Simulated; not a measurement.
# One crystal, many levels of theory: Ge3N4 (I-43d)

What gap does each level of theory give for Ge3N4 (I-43d), and in what time?

Main program and level: unnamed code; density functionals, hybrids and G0W0, plane waves, PAW.

### Step 1. Starting point

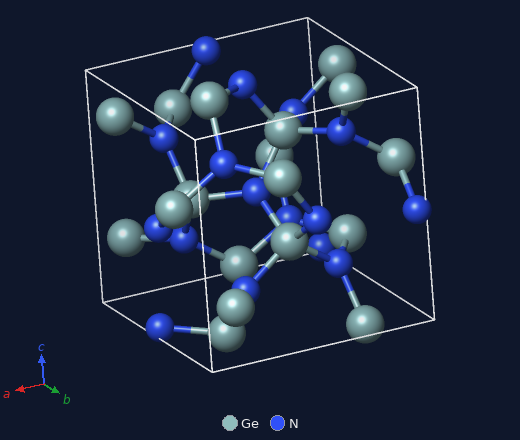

Start, viewed from a free direction; germanium teal, nitrogen blue. This picture shows the conventional cell, with its axes. Bonds to atoms that aren't drawn are left out. Some periodic images of atoms are drawn too.

Coordinates:

```cif
data_structure
_symmetry_space_group_name_H-M 'P 1'
_symmetry_Int_Tables_number 1
_cell_length_a 5.9454
_cell_length_b 5.9454
_cell_length_c 5.9454
_cell_angle_alpha 109.471
_cell_angle_beta 109.471
_cell_angle_gamma 109.471
_cell_volume 161.78
loop_
_atom_site_label
_atom_site_type_symbol
_atom_site_fract_x
_atom_site_fract_y
_atom_site_fract_z
_atom_site_occupancy
Ge1 Ge 0.25000 0.12500 0.87500 1
Ge2 Ge 0.87500 0.25000 0.12500 1
Ge3 Ge 0.75000 0.37500 0.62500 1
Ge4 Ge 0.62500 0.75000 0.37500 1
Ge5 Ge 0.12500 0.87500 0.25000 1
Ge6 Ge 0.37500 0.62500 0.75000 1
N7 N 0.55520 0.55520 0.55520 1
N8 N 0.44480 0.50000 0.00000 1
N9 N 0.50000 0.00000 0.94480 1
N10 N 0.00000 0.44480 0.50000 1
N11 N 0.94480 0.50000 0.00000 1
N12 N 0.05520 0.05520 0.05520 1
N13 N 0.00000 0.94480 0.50000 1
N14 N 0.50000 0.00000 0.44480 1
```

The cell and positions come from the Crystallography Open Database and are kept as given unless a step says otherwise. This is not the form that Ge3N4 usually takes at ambient conditions. The default PAW set here is soft_2. Its files were made with PBE.

### Step 2. LDA on the 6×6×6 mesh

This step: DFT, LDA, plane waves, PAW.

input.yaml

```yaml
crystal:
  lattice:
    - [-3.4326, 3.4326, 3.4326]
    - [3.4326, -3.4326, 3.4326]
    - [3.4326, 3.4326, -3.4326]
  atoms:
    - { symbol: Ge, position: [0.25, 0.125, 0.875] }
    - { symbol: Ge, position: [0.875, 0.25, 0.125] }
    - { symbol: Ge, position: [0.75, 0.375, 0.625] }
    - { symbol: Ge, position: [0.625, 0.75, 0.375] }
    - { symbol: Ge, position: [0.125, 0.875, 0.25] }
    - { symbol: Ge, position: [0.375, 0.625, 0.75] }
    - { symbol: "N", position: [0.5552, 0.5552, 0.5552] }
    - { symbol: "N", position: [0.4448, 0.5, 0.0] }
    - { symbol: "N", position: [0.5, 0.0, 0.9448] }
    - { symbol: "N", position: [0.0, 0.4448, 0.5] }
    - { symbol: "N", position: [0.9448, 0.5, 0.0] }
    - { symbol: "N", position: [0.0552, 0.0552, 0.0552] }
    - { symbol: "N", position: [0.0, 0.9448, 0.5] }
    - { symbol: "N", position: [0.5, 0.0, 0.4448] }
kpoints:
  mp_grid: { grid: [6, 6, 6] }
  band_path:
    path:
      - [0.0, 0.0, 0.0]
      - [0.5, -0.5, 0.5]
      - [0.0, 0.0, 0.5]
      - [0.25, 0.25, 0.25]
      - [0.0, 0.3333333333, 0.3333333333]
    npoints: 1
hamiltonian:
  xc: lda
scf:
  occupations: { method: fixed }
  n_extra_bands: 8
output:
  eigenvalues: true
```

Run with:

```bash
$ dft run input.yaml --threads 3 --pin off --max-ram 92160MiB --backend cuda --events-out ev --progress --plain --runs-dir out --devices 1 --max-vram 13GiB
```

Numbers of over 12 decimals in the logs are rounded to 6 here.

The program printed:

```text
scf.n_extra_bands = 8 over 62 filled bands (N_el = 124.0): the run solves 70 bands
GPUs: using 1 of 1 available (devices: 1).
Engine: dft, x86_64-unknown-linux-gnu
Pseudopotentials: kind: paw
Pseudopotential: Ge, paw, valence charge 14, recommended cutoff 420 eV (normal), Ge.paw
Pseudopotential: N, paw, valence charge 5, recommended cutoff 420 eV (normal), N.paw
Functional definition: SPW92
  exchange = slater_x
  correlation = pw_c
device memory: the entry about to start is reckoned to put 4.8 GiB on a device that reports 65.7 GiB free (of which the cap on the GPU budget leaves the run 13.0 GiB)
GPU FFT provider: cuFFT
GPU libraries: cuBLAS 13.8.2, cuFFT 12.4.0, cuSOLVER 12.3.4
Crystal: 14 atoms, lattice volume = 161.782 Å³
Basis set: ecut = 420 eV, 3103 PW (Γ)
Bands: 70, of which v1, the nominal top of the filled ones, is band 62 counted from 1 (61 counted from 0)
Symmetry: 24 space group operations
Space group: I-43d (ITA 220), of the structure as read, at distance tolerance 5.4e-5 Å
k-points: 16 of 216 (time reversal used)
Non-local potential: Ge, projectors of the file, l = 0: 2, l = 1: 2, l = 2: 3, l = 3: 1
Non-local potential: N, projectors of the file, l = 0: 2, l = 1: 2, l = 2: 1
PAW form: soft (Blöchl's): semilocal exchange-correlation on the pseudo side does not see the compensation charge
PAW frozen core: Ge, regenerated for the run's functional, and the local potential with it (the file was generated under x = pbe(κ = 0.804, μ = 0.219515), c = pbe(β = 0.066725))
PAW frozen core: N, regenerated for the run's functional, and the local potential with it (the file was generated under x = pbe(κ = 0.804, μ = 0.219515), c = pbe(β = 0.066725))
PAW one-centre angular grid: Ge, 590 points (default); XC on 64 Gauss nodes
PAW one-centre angular grid: N, 110 points (default); XC on 64 Gauss nodes
Initial density: superposition of atomic densities (neutral atoms: chi_scale 0, normalization atom), corrected by the library's trained network
Initial wavefunctions: pseudopotential atomic-orbital guess
GPU buffer pool allocated for 64000 grid points (all kernels)
GPU transforms: local potential and band sums: pruned to the plane-wave sphere, on 40×40×40
Functional: x = slater, c = lda
SCF iter   1: F=—  HF=-28286.925611 eV  |F-HF|=—  |Δ(HF+E_count)|=         —  Δρ=1.16e-2  dr2=2.22e-1  ethr=1.77e-3  ⟨swp⟩=4.9  Hψ=4055  notcnv=0  defer=84
preconditioner: auto → Resta (q_TF=auto, 2.610 Å⁻¹)  ε∞=3.6  [insulator: Δε(μ)=1.521 eV  Ē_g=20.097 eV  n_scr=54 (ndim 8)  ℏωp=32.5 eV  f_vac=0.001  ε∞_Penn≈3.6]
SCF iter   2: F=—  HF=-28286.858926 eV  |F-HF|=—  |Δ(HF+E_count)|=   6.67e-2  Δρ=3.18e-3  dr2=8.39e-3  ethr=1.79e-4  ⟨swp⟩=2.0  Hψ=1712  notcnv=0  defer=89
SCF iter   3: F=—  HF=-28286.856198 eV  |F-HF|=—  |Δ(HF+E_count)|=   2.73e-3  Δρ=1.42e-3  dr2=1.82e-3  ethr=6.77e-6  ⟨swp⟩=3.0  Hψ=1827  notcnv=0  defer=89
SCF iter   4: F=—  HF=-28286.855757 eV  |F-HF|=—  |Δ(HF+E_count)|=   4.41e-4  Δρ=2.18e-4  dr2=4.52e-5  ethr=1.46e-6  ⟨swp⟩=2.1  Hψ=1601  notcnv=0  defer=89
SCF iter   5: F=—  HF=-28286.855429 eV  |F-HF|=—  |Δ(HF+E_count)|=   3.27e-4  Δρ=7.19e-5  dr2=5.00e-6  ethr=3.65e-8  ⟨swp⟩=2.0  Hψ=2065  notcnv=0  defer=50
SCF iter   6: F=—  HF=-28286.855431 eV  |F-HF|=—  |Δ(HF+E_count)|=   1.44e-6  Δρ=1.80e-5  dr2=3.80e-7  ethr=4.03e-9  ⟨swp⟩=3.0  Hψ=2402  notcnv=0  defer=50
SCF iter   7: F=-28286.855431 eV  HF=-28286.855431 eV  |F-HF|=5.68e-10  |Δ(HF+E_count)|=   1.09e-7  Δρ=2.02e-6  dr2=6.27e-9  ethr=8.06e-11  ⟨swp⟩=9.4  Hψ=3381  notcnv=0
SCF 1 converged in 7 iterations: F = -28286.855431 eV  dr2 = 6.27e-9
[...]
device memory: the entry about to start is reckoned to put 3.5 GiB on a device that reports 62.8 GiB free (of which the cap on the GPU budget leaves the run 13.0 GiB)
NSCF: frozen V_eff on 5 k-points
SCF converged after 7 iterations
Free energy (F): -28286.855431 eV
Harris-Foulkes:  -28286.855431 eV  (|F-HF|=5.68e-10)
Internal energy: -28286.855431 eV  (E = F + TS)
E sigma→0 (E₀):  -28286.855431 eV
Fermi energy:    9.675982 eV
--- Per-component energies (eV) ---
  E_band       = -715.485607
  E_kinetic    = 1716.924618
  E_local      = -15130.724809  (includes V_loc(G=0)·N_el)
  E_nonlocal   = 2935.434105
  E_hartree    = 6433.519427
  E_xc         = -920.571190
  E_vxc        = -992.004243  (∫ρ·V_xc dr)
  E_paw        = -12622.591718  (= ΣΔE_a)
  E_vpaw       = -2112.163204  (= ΣTr[D̂ρ^β])
  E_aug_tail   = 0.001633  (compensation charges beyond the density's cutoff)
  E_ewald      = -10710.937807
  E_core_change = 12.090310  (= ΣΔE_core)
  E_smearing   = -0.000000  (= −TS)
  E_closure    = 0.000000  (closes the sum)
  Σ components = -28286.855431   (vs F -28286.855431, Δ=0.00e0)
--- Band table (eV; the first three rows and the last of 16) ---
  k-point 0: bands = [... 58 lower, 9.5986, 9.5986, 9.5986, 9.6418, 11.2863, 12.5676, 12.5676, 12.5676, ... 4 higher]
  k-point 1: bands = [... 58 lower, 9.1504, 9.4468, 9.6115, 9.6189, 11.9243, 12.5767, 12.7322, 12.9144, ... 4 higher]
  k-point 2: bands = [... 58 lower, 8.4330, 9.0618, 9.6376, 9.6594, 12.8482, 13.1304, 13.1688, 13.7883, ... 4 higher]
  k-point 15: bands = [... 58 lower, 8.1610, 8.1610, 8.5159, 8.5159, 14.6535, 14.6535, 14.6535, 14.6535, ... 4 higher]
```

The job ended after 9.7 s (1 × NVIDIA H100 80GB HBM3 (shared by 6 runs) with 3 threads of AMD EPYC 7R13 (Zen 3), shared host; peak memory 0.92 GiB; 4.2 s of CPU time).

This step gave:

- gap: 1.610 eV
- valence top at: k = (0.000, 0.333, 0.333)
- conduction bottom at: Γ
- least direct gap: 1.645 eV

Over mesh and listed points the gap is 1.610 eV, from k = (0.000, 0.333, 0.333) to k = Γ. The least direct gap found is 1.645 eV, at k = Γ.

### Step 3. PBEsol on the 6×6×6 mesh

Levels along a band path and on the mesh show where this functional puts the band edges.

This step: DFT, PBEsol, plane waves, PAW.

Edit input.yaml of step 2 so:

```diff
@@ -24,12 +24,9 @@
     path:
-      - [0.0, 0.0, 0.0]
-      - [0.5, -0.5, 0.5]
-      - [0.0, 0.0, 0.5]
-      - [0.25, 0.25, 0.25]
-      - [0.0, 0.3333333333, 0.3333333333]
-    npoints: 1
+      - [[0.0, 0.0, 0.0], [0.5, -0.5, 0.5], [0.0, 0.0, 0.5], [0.0, 0.0, 0.0], [0.25, 0.25, 0.25], [0.5, -0.5, 0.5]]
+      - [[0.25, 0.25, 0.25], [0.0, 0.0, 0.5]]
+    npoints: 10
 hamiltonian:
-  xc: lda
+  xc: pbesol
 scf:
-  occupations: { method: fixed }
+  occupations: { method: fermi_dirac, width: 0.02 }
   n_extra_bands: 8
@@ -37 +34,5 @@
   eigenvalues: true
+  write_density: true
+  write_potential: true
+  elf: true
+  volumetric_format: npy
```

The program printed:

```text
[...]
GPUs: using 1 of 1 available (devices: 1).
[...]
GPU FFT provider: cuFFT
GPU libraries: cuBLAS 13.8.2, cuFFT 12.4.0, cuSOLVER 12.3.4
Crystal: 14 atoms, lattice volume = 161.782 Å³
Basis set: ecut = 420 eV, 3103 PW (Γ)
Bands: 70, of which v1, the nominal top of the filled ones, is band 62 counted from 1 (61 counted from 0)
Symmetry: 24 space group operations
[...]
k-points: 16 of 216 (time reversal used)
[...]
GPU buffer pool allocated for 64000 grid points (all kernels)
[...]
SCF iter   1: F=—  HF=-28550.268419 eV  |F-HF|=—  |Δ(HF+E_count)|=         —  Δρ=1.10e-2  dr2=1.90e-1  ethr=1.77e-3  ⟨swp⟩=6.1  Hψ=4192  notcnv=0
[...]
SCF iter   7: F=-28550.206878 eV  HF=-28550.206878 eV  |F-HF|=4.25e-9  |Δ(HF+E_count)|=   5.58e-8  Δρ=1.48e-6  dr2=2.35e-9  ethr=6.35e-11  ⟨swp⟩=1.0  Hψ=3249  notcnv=0
SCF 1 converged in 7 iterations: F = -28550.206878 eV  dr2 = 2.35e-9
[...]
NSCF: frozen V_eff on 62 k-points
SCF converged after 7 iterations
Free energy (F): -28550.206878 eV
[...]
Internal energy: -28550.206878 eV  (E = F + TS)
E sigma→0 (E₀):  -28550.206878 eV
Fermi energy:    10.716639 eV
[...]
--- Band table (eV; the first three rows and the last of 16) ---
  k-point 0: bands = [... 58 lower, 9.8064, 9.8064, 9.8064, 9.8436, 11.4696, 12.8111, 12.8111, 12.8111, ... 4 higher]
  k-point 1: bands = [... 58 lower, 9.3468, 9.6517, 9.8169, 9.8262, 12.1273, 12.8228, 12.9778, 13.1609, ... 4 higher]
  k-point 2: bands = [... 58 lower, 8.6277, 9.2691, 9.8426, 9.8656, 13.0740, 13.3777, 13.4229, 14.0435, ... 4 higher]
  k-point 15: bands = [... 58 lower, 8.3646, 8.3646, 8.7213, 8.7213, 14.8943, 14.8943, 14.8943, 14.8943, ... 4 higher]
```

Elapsed: 16 s, on 1 × NVIDIA H100 80GB HBM3 (shared by 6 runs) with 3 threads; peak memory 0.96 GiB; 17 s of CPU time.

Numbers from this step:

- filled bands: 62
- gap: 1.588 eV
- valence top at: k = (0.000, 0.333, 0.333)
- conduction bottom at: Γ
- least direct gap: 1.626 eV

Over mesh and path the gap is 1.588 eV, from k = (0.000, 0.333, 0.333) to k = Γ. The least direct gap found is 1.626 eV, at k = Γ. PBEsol against LDA: 1.588 − 1.610 = −0.022 eV, with the same mesh, files and cutoff, and both edges at the same k points.

### Step 4. PBEsol+SOC on the 6×6×6 mesh

This run has two-component orbitals with spin-orbit coupling.

This step: DFT, PBEsol with spin-orbit coupling, plane waves, PAW.

Edit input.yaml of step 3 so:

```diff
@@ -24,5 +24,8 @@
     path:
-      - [[0.0, 0.0, 0.0], [0.5, -0.5, 0.5], [0.0, 0.0, 0.5], [0.0, 0.0, 0.0], [0.25, 0.25, 0.25], [0.5, -0.5, 0.5]]
-      - [[0.25, 0.25, 0.25], [0.0, 0.0, 0.5]]
-    npoints: 10
+      - [0.0, 0.0, 0.0]
+      - [0.5, -0.5, 0.5]
+      - [0.0, 0.0, 0.5]
+      - [0.25, 0.25, 0.25]
+      - [0.0, 0.3333333333, 0.3333333333]
+    npoints: 1
 hamiltonian:
@@ -30,4 +33,7 @@
 scf:
-  occupations: { method: fermi_dirac, width: 0.02 }
-  n_extra_bands: 8
+  occupations: { method: fixed }
+  n_extra_bands: 16
+magnetization:
+  noncollinear: true
+  spin_orbit: true
 output:
```

The program printed:

```text
[...]
GPUs: using 1 of 1 available (devices: 1).
[...]
non-collinear run that drives no moment, with spin-orbit: no starting moment large enough to seed its density (crystal.atoms[].spin), no starting occupations that ask for one, no magnetisation constraint and no magnetic field, so the semilocal B_xc is pinned to zero
[...]
GPU FFT provider: cuFFT
[...]
k-point 0: bands = [... 120 lower, 9.8084, 9.8084, 9.8429, 9.8429, 11.4698, 11.4698, 12.8028, 12.8028, ... 12 higher]
  k-point 1: bands = [... 120 lower, 9.8155, 9.8160, 9.8256, 9.8263, 12.1268, 12.1279, 12.8117, 12.8320, ... 12 higher]
  k-point 2: bands = [... 120 lower, 9.8415, 9.8420, 9.8648, 9.8652, 13.0707, 13.0765, 13.3640, 13.3893, ... 12 higher]
  k-point 15: bands = [... 120 lower, 8.7204, 8.7204, 8.7204, 8.7204, 14.8411, 14.8411, 14.8411, 14.8411, ... 12 higher]
[key lines of the parts left out:]
SCF converged after 9 iterations
Magnetization: |M| = 0.0000 μB,  M = (+0.0000, +0.0000, +0.0000) μB
Free energy (F): -28550.770177 eV
Fermi energy:    9.880376 eV
```

Wall time 10 s (1 × NVIDIA H100 80GB HBM3 (shared by 6 runs) with 3 threads); peak memory 1.2 GiB; 12 s of CPU time.

This step gave:

```
gap                  : 1.589 eV
valence top at       : k = (0.000, 0.333, 0.333)
conduction bottom at : Γ
least direct gap     : 1.627 eV
```

Over mesh and listed points the gap is 1.589 eV, from k = (0.000, 0.333, 0.333) to k = Γ. The least direct gap found is 1.627 eV, at k = Γ. PBEsol+SOC against PBEsol: 1.589 − 1.588 = +0.001 eV, with the same mesh, set of files (read in its fully relativistic form for the spin-orbit run) and cutoff, and both edges at the same k points. The spin-orbit run sees mesh and listed points alone, so its gap is an upper bound: the coupling can move an edge off these points, the more so as this crystal has no centre of inversion, and the change over the zone, its sign included where it is small, is not known.

### Step 5. HSE06 on the 4×4×4 mesh

HSE06 mixes in a quarter of exact exchange at short range.

This step: DFT, HSE06, plane waves, PAW.

Edit input.yaml of step 4 so:

```diff
@@ -21,3 +21,3 @@
 kpoints:
-  mp_grid: { grid: [6, 6, 6] }
+  mp_grid: { grid: [4, 4, 4] }
   band_path:
@@ -31,9 +31,6 @@
 hamiltonian:
-  xc: pbesol
+  xc: hse06
 scf:
   occupations: { method: fixed }
-  n_extra_bands: 16
-magnetization:
-  noncollinear: true
-  spin_orbit: true
+  n_extra_bands: 8
 output:
```

The program printed:

```text
[...]
GPUs: using 1 of 1 available (devices: 1).
[...]
davidson cushion auto → on  (no smearing: the cushion is to keep the highest requested band from converging to the state above it; pin scf.eigensolver.cushion to override)
[...]
GPU FFT provider: cuFFT
GPU libraries: cuBLAS 13.8.2, cuFFT 12.4.0, cuSOLVER 12.3.4
Crystal: 14 atoms, lattice volume = 161.782 Å³
Basis set: ecut = 420 eV, 3103 PW (Γ)
[...]
Fermi energy:    9.044843 eV
[...]
--- Band table (eV; the first three rows and the last of 8) ---
  k-point 0: bands = [... 58 lower, 8.9700, 9.0115, 9.0115, 9.0115, 12.1521, 13.5301, 13.5301, 13.5301, ... 4 higher]
  k-point 1: bands = [... 58 lower, 8.1600, 8.6294, 8.9964, 9.0382, 13.3275, 13.7628, 13.9083, 14.3301, ... 4 higher]
  k-point 2: bands = [... 58 lower, 8.0174, 8.0174, 9.0448, 9.0448, 14.3677, 14.3677, 15.0511, 15.0511, ... 4 higher]
  k-point 7: bands = [... 58 lower, 7.4697, 7.4697, 7.8068, 7.8068, 15.6622, 15.6622, 15.6622, 15.6622, ... 4 higher]
[key lines of the parts left out:]
Free energy (F): -28846.164331 eV
```

It took 50 s on 1 × NVIDIA H100 80GB HBM3 (shared by 6 runs) with 3 threads; peak memory 1.6 GiB; 88 s of CPU time.

This step gave:

```
gap                     : 3.104 eV
valence top at          : k = (0.000, 0.333, 0.333)
conduction bottom at    : Γ
least direct gap        : 3.141 eV
exact-exchange fraction : 0.25
```

Over mesh and listed points the gap is 3.104 eV, from k = (0.000, 0.333, 0.333) to k = Γ. The least direct gap found is 3.141 eV, at k = Γ. On the 4×4×4 mesh alone the same run gives 3.107 eV, so that mesh misses an edge of HSE06: 3.107 − 3.104 = +0.003 eV. HSE06 against PBEsol: 3.104 − 1.588 = +1.516 eV. The runs also differ in mesh (6×6×6 and 4×4×4), so how much of this comes from the functional alone is not known.

### Step 6. PBE0 on the 4×4×4 mesh

PBE0 mixes in a quarter of exact exchange at all distances.

This step: DFT, PBE0, plane waves, PAW.

Edit input.yaml of step 5 so:

```diff
@@ -31,3 +31,3 @@
 hamiltonian:
-  xc: hse06
+  xc: pbe0
 scf:
@@ -37,5 +37 @@
   eigenvalues: true
-  write_density: true
-  write_potential: true
-  elf: true
-  volumetric_format: npy
```

The program printed:

```text
[...]
GPUs: using 1 of 1 available (devices: 1).
[...]
GPU FFT provider: cuFFT
GPU libraries: cuBLAS 13.8.2, cuFFT 12.4.0, cuSOLVER 12.3.4
Crystal: 14 atoms, lattice volume = 161.782 Å³
Basis set: ecut = 420 eV, 3103 PW (Γ)
Bands: 70, of which v1, the nominal top of the filled ones, is band 62 counted from 1 (61 counted from 0)
Symmetry: 24 space group operations
[...]
k-points: 8 of 64 (time reversal used)
[...]
Fermi energy:    8.652306 eV
[...]
--- Band table (eV; the first three rows and the last of 8) ---
  k-point 0: bands = [... 58 lower, 8.5759, 8.6256, 8.6256, 8.6256, 12.4755, 13.8839, 13.8839, 13.8839, ... 4 higher]
  k-point 1: bands = [... 58 lower, 7.7616, 8.2345, 8.6054, 8.6491, 13.6727, 14.1165, 14.2647, 14.6916, ... 4 higher]
  k-point 2: bands = [... 58 lower, 7.6222, 7.6222, 8.6523, 8.6523, 14.7301, 14.7301, 15.4167, 15.4167, ... 4 higher]
  k-point 7: bands = [... 58 lower, 7.0678, 7.0678, 7.4055, 7.4055, 16.0242, 16.0242, 16.0242, 16.0242, ... 4 higher]
[key lines of the parts left out:]
Free energy (F): -28846.740202 eV
```

It took 46 s on 1 × NVIDIA H100 80GB HBM3 (shared by 6 runs) with 3 threads; peak memory 1.7 GiB; 94 s of CPU time.

This step gave:

| Quantity | Value |
| --- | --- |
| gap | 3.820 eV |
| valence top at | k = (0.000, 0.333, 0.333) |
| conduction bottom at | Γ |
| least direct gap | 3.850 eV |
| exact-exchange fraction | 0.25 |

Over mesh and listed points the gap is 3.820 eV, from k = (0.000, 0.333, 0.333) to k = Γ. The least direct gap found is 3.850 eV, at k = Γ. On the 4×4×4 mesh alone the same run gives 3.823 eV, so that mesh misses an edge of PBE0: 3.823 − 3.820 = +0.003 eV. PBE0 against HSE06: 3.820 − 3.104 = +0.716 eV, with the same mesh, files and cutoff, and both edges at the same k points.

(Part 1 of 2 ends here.)

[Paths, hosts, dates, memory and timing lines, banners, echoed tables and standing remarks are left out of the program output.]

[Logs are printed without paths, hosts, clocks, repeated set-up lines and the standing remarks that a program may print on its own settings, such as how far it seeks lower states.]

[Runs of the session that timed out or met a known fault of the program may be left out.]

[Cells called generated may have been cut or substituted from an entry of the Crystallography Open Database or the Materials Project.]

[Hosts, paths, dates, database ids (printed as entryN), source tags and the programs' standing remarks are cut or masked in the printed files.]

[Where an RPA ε∞ is given, it is that of the G0W0 mesh and is not shown converged in it. Names of k-points follow the symmetry that the program found, which can be lower than the space group named. Band edges on a path are those of the sampled points; other points can move an edge, and change direct to indirect where valleys lie close.]

[Hybrid gaps are those of their k-mesh and are not shown converged in it.]
